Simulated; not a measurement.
# Ni₃Si: 7 runs along one coordinate

System: Ni₃Si (R-3m, 4 atoms in the cell).
Method: Kohn-Sham DFT of a periodic cell, PBEsol, all-electron LAPW, scalar-relativistic, spin-polarised.

The 7 runs differ only in the geometry, by an even scaling of the cell at fixed fractional positions. The structure derives from a Materials Project entry.

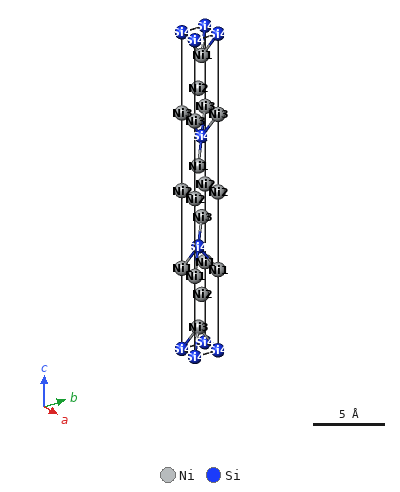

Figure 1. The structure of run 4 (ball-and-stick view of the cell 3 times as large as that of the calculation, set on its symmetry axes, seen slightly off an axis; atoms are numbered from 1 in the order of the input). An atom can appear more than once, as a periodic image.

## Input of run 4
```yaml
crystal:
  lattice:
    - [1.2928041287, 0.7464008117, 7.661989331]
    - [-1.2928041287, 0.7464008117, 7.661989331]
    - [0.0, -1.4928016234, 7.661989331]
  atoms:
    - { symbol: Ni, position: [0.254733, 0.254733, 0.254733], spin: 1.0 }
    - { symbol: Ni, position: [0.5, 0.5, 0.5], spin: 1.0 }
    - { symbol: Ni, position: [0.745267, 0.745267, 0.745267], spin: 1.0 }
    - { symbol: Si, position: [0.0, 0.0, 0.0] }
kpoints:
  mp_grid: { grid: [12, 12, 12] }
scf:
  occupations: { method: fermi_dirac, width: 0.05 }
hamiltonian:
  xc: pbesol
  pseudopotentials: { kind: all_electron, lapw: { basis_error: 0.001 } }
magnetization:
  spin_polarized: true
output:
  forces: true
  stress: true
  eigenvalues: true
```

Command:
```bash
dft run input.yaml --threads 4 --pin off --max-ram 12288MiB --backend cpu --events-out ev --progress --plain --runs-dir out
```

Lattice vectors (Å) and fractional positions of run 4:
```
   1.292804    0.746401    7.661989
  -1.292804    0.746401    7.661989
   0.000000   -1.492802    7.661989
Ni  0.254733  0.254733  0.254733
Ni  0.500000  0.500000  0.500000
Ni  0.745267  0.745267  0.745267
Si  0.000000  0.000000  0.000000
```

Run 3 differs from it as follows:
```diff
-    - [1.2928041287, 0.7464008117, 7.661989331]
-    - [-1.2928041287, 0.7464008117, 7.661989331]
-    - [0.0, -1.4928016234, 7.661989331]
+    - [1.2841273295, 0.7413912593, 7.6105650344]
+    - [-1.2841273295, 0.7413912593, 7.6105650344]
+    - [0.0, -1.4827825187, 7.6105650344]
```

## Results, with one run withheld

| run | volume per atom (Å³) | free energy per atom, from the lowest run given (meV) | pressure (GPa) |
| --- | --- | --- | --- |
| 1 | 10.425 | 6.06 | 6.87 |
| 2 | 10.647 | 0.00 | 1.97 |
| 3 | 10.868 | ? | ? |
| 4 | 11.090 | 6.40 | −6.26 |
| 5 | 11.312 | 17.49 | −9.69 |
| 6 | 11.534 | 33.05 | −12.72 |
| 7 | 11.756 | 52.57 | −15.41 |

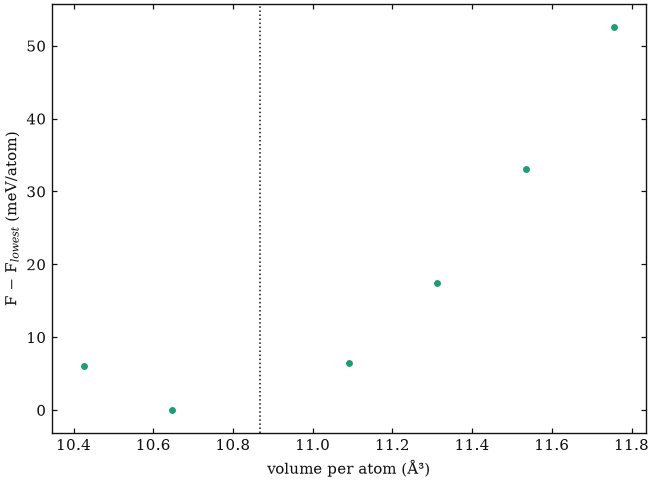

Figure 2. Free energy per atom of the runs given; the dotted line marks run 3.

Fit the runs given and predict run 3.

A cubic polynomial in V^(−2/3) (the Birch–Murnaghan form), fitted to the 6 runs given, misses them by under 0.01 meV per atom. With x = V^(−2/3) − 0.20083 Å⁻², it reads F = 7.246 − 3418.6 x + 3.6951e+05 x² + 8.064e+05 x³ (meV per atom). At run 3 it gives 0.36 meV per atom, and the run itself gives 0.36. The slope of the fit gives a pressure −dF/dV of −2.39 GPa there, and the run prints −2.39 GPa. The fit has its minimum at 10.743 Å³ per atom, where V d²F/dV² gives 213 GPa. Cell shape and fractional positions are held, so this is the stiffness under even scaling; the relaxed bulk modulus wasn't computed.

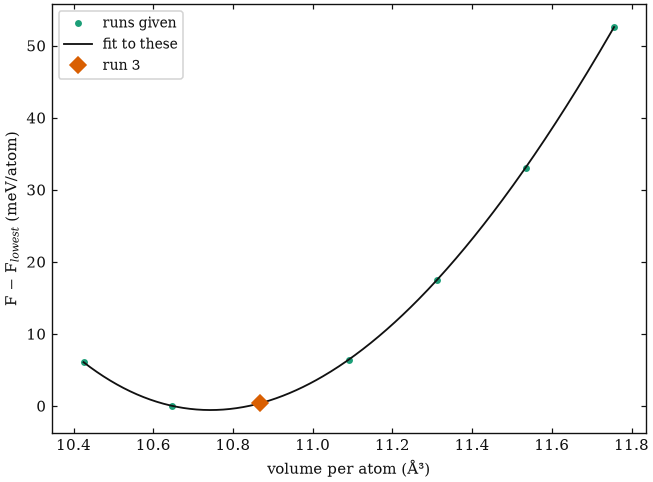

Figure 3. The fit and the withheld run.

## Output, shortened to warnings, some set-up lines, iterations and results (run 3)
```
Basis set: ecut = 307.48598788133194 eV, 543 PW (Γ), FFT grids on a1−a3, a2−a3, a3, exchange–correlation at level 2
Symmetry: 12 space group operations
k-points: 189 of 1728
Initial density: superposition of atomic densities (chi_scale 0.1, normalization cell)
[...]
SCF iter   1: F=—  HF=-131923.494921 eV  |F-HF|=—  |Δ(HF+E_count)|=         —  Δρ=4.02e-2 (↑2.90e-2 ↓4.02e-2)  dr2=9.27e-1  dr2_m=3.99e-1  M=0.825 μB ∫|m|=0.955 μB  β_m=0.30  …
SCF iter   2: F=—  HF=-131923.347438 eV  |F-HF|=—  |Δ(HF+E_count)|=   1.47e-1  Δρ=2.82e-2 (↑2.17e-2 ↓2.82e-2)  dr2=3.99e-1  dr2_m=2.07e-1  M=0.787 μB ∫|m|=0.916 μB  β_m=0.65  …
SCF iter   3: F=—  HF=-131923.715984 eV  |F-HF|=—  |Δ(HF+E_count)|=   3.69e-1  Δρ=1.41e-2 (↑8.18e-3 ↓1.41e-2)  dr2=5.34e-1  dr2_m=1.07e-2  M=0.472 μB ∫|m|=0.587 μB  β_m=0.48  …
SCF iter   4: F=—  HF=-131923.159113 eV  |F-HF|=—  |Δ(HF+E_count)|=   5.57e-1  Δρ=1.79e-3 (↑1.79e-3 ↓1.69e-3)  dr2=4.82e-3  dr2_m=1.33e-4  M=0.532 μB ∫|m|=0.641 μB  β_m=0.74  …
SCF iter   5: F=—  HF=-131923.164258 eV  |F-HF|=—  |Δ(HF+E_count)|=         —  Δρ=1.36e-3 (↑1.34e-3 ↓1.36e-3)  dr2=9.08e-3  dr2_m=3.08e-5  M=0.487 μB ∫|m|=0.580 μB  β_m=0.67  …
[... 5 lines ...]
SCF iter  11: F=—  HF=-131923.162632 eV  |F-HF|=—  |Δ(HF+E_count)|=   7.46e-7  Δρ=1.41e-5 (↑8.54e-6 ↓1.41e-5)  dr2=6.42e-7  dr2_m=1.36e-8  M=0.420 μB ∫|m|=0.486 μB  β_m=0.87  …
SCF iter  12: F=—  HF=-131923.162631 eV  |F-HF|=—  |Δ(HF+E_count)|=   8.23e-8  Δρ=3.18e-6 (↑3.18e-6 ↓2.65e-6)  dr2=3.33e-8  dr2_m=4.41e-10  M=0.420 μB ∫|m|=0.486 μB  β_m=0.94 …
SCF iter  13: F=—  HF=-131923.162631 eV  |F-HF|=—  |Δ(HF+E_count)|=   3.87e-9  Δρ=1.80e-6 (↑1.31e-6 ↓1.80e-6)  dr2=1.77e-8  dr2_m=6.50e-11  M=0.420 μB ∫|m|=0.486 μB  β_m=0.94 …
SCF iter  14: F=-131923.162631 eV  HF=-131923.162631 eV  |F-HF|=7.34e-8  |Δ(HF+E_count)|=  3.49e-10  Δρ=1.99e-6 (↑1.33e-6 ↓1.99e-6)  dr2=2.89e-8  dr2_m=5.93e-11  M=0.420 μB …
SCF 1 converged in 14 iterations: F = -131923.162631 eV  dr2 = 2.89e-8
SCF converged after 14 iterations
Magnetization: 0.4200 μB (33.2100 up, 32.7900 down)
Absolute magnetization: 0.4860 μB (∫|ρ↑−ρ↓|)
Spin contamination: 0.0163 ħ² per cell (⟨S²⟩ above its minimum at these occupations)
Per-site moments (μB) at R_I (Å): [(0.05698387598081922, 1.2491570223963708), (0.32458280244811455, 1.2491570223963708), (0.05698387598081922, 1.2491570223963708), (-0.0018933874915783022, 1.0787512811221736)]
Free energy (F): -131923.162631 eV
Harris-Foulkes:  -131923.162631 eV  (|F-HF|=7.34e-8)
Internal energy: -131923.128562 eV  (E = F + TS)
E sigma→0 (E₀):  -131923.145597 eV
Entropy (-TS):   -0.034069 eV (-8.517 meV/atom)
Fermi energy:    17.823315 eV
--- Per-component energies (eV) ---
  E_band       = -1488.456023
  E_kinetic    = 133913.816750
  E_xc         = -5642.715677
  E_electrostatic = -260194.229636  (all electrons and nuclei)
  E_smearing   = -0.034069  (= −TS)
  E_closure    = 0.000000  (closes the sum)
  E_atoms      = -131893.247205  (free atoms, spherical and without spin; not in F)
  Σ components = -131923.162631   (vs F -131923.162631, Δ=0.00e0)
  Basis errors (estimates in eV, not in F): energy 2.4e-4 per atom: plane waves 2.1e-4 (1.1e-4 summed), levels above the bands 9.1e-94, relativity 1.9e-8, radial functions 3.3e-5, core shells 1.9e-10; eigenvalues (radial functions only) 1.1e-6; not estimated: angular momenta, meshes, grids; target …
--- Forces (eV/Å), atoms counted from 1 ---
  atom   1  Ni     0.00000000     0.00000000    -0.00313352
  atom   2  Ni    -0.00000000     0.00000000     0.00000000
  atom   3  Ni    -0.00000000    -0.00000000     0.00313352
  atom   4  Si     0.00000000     0.00000000     0.00000000
  max |Σ_I F_I| component: 8.67e-19 eV/Å
--- Stress (GPa, compression-positive) ---
       -2.198891      -0.000000       0.000000
       -0.000000      -2.198891       0.000000
        0.000000       0.000000      -2.767599
  P = ⅓ Tr σ = -2.3885 GPa (-23.885 kbar)
```

Time and hardware: 7 timed runs behind this (PBEsol single point; inputs of 4 atoms) took 92 s to 1.8 min of wall time each (median 1.7 min), on 4 threads of Intel Xeon Platinum 8259CL (Skylake/Cascade Lake). The hosts were shared with other jobs. The program was a development build.
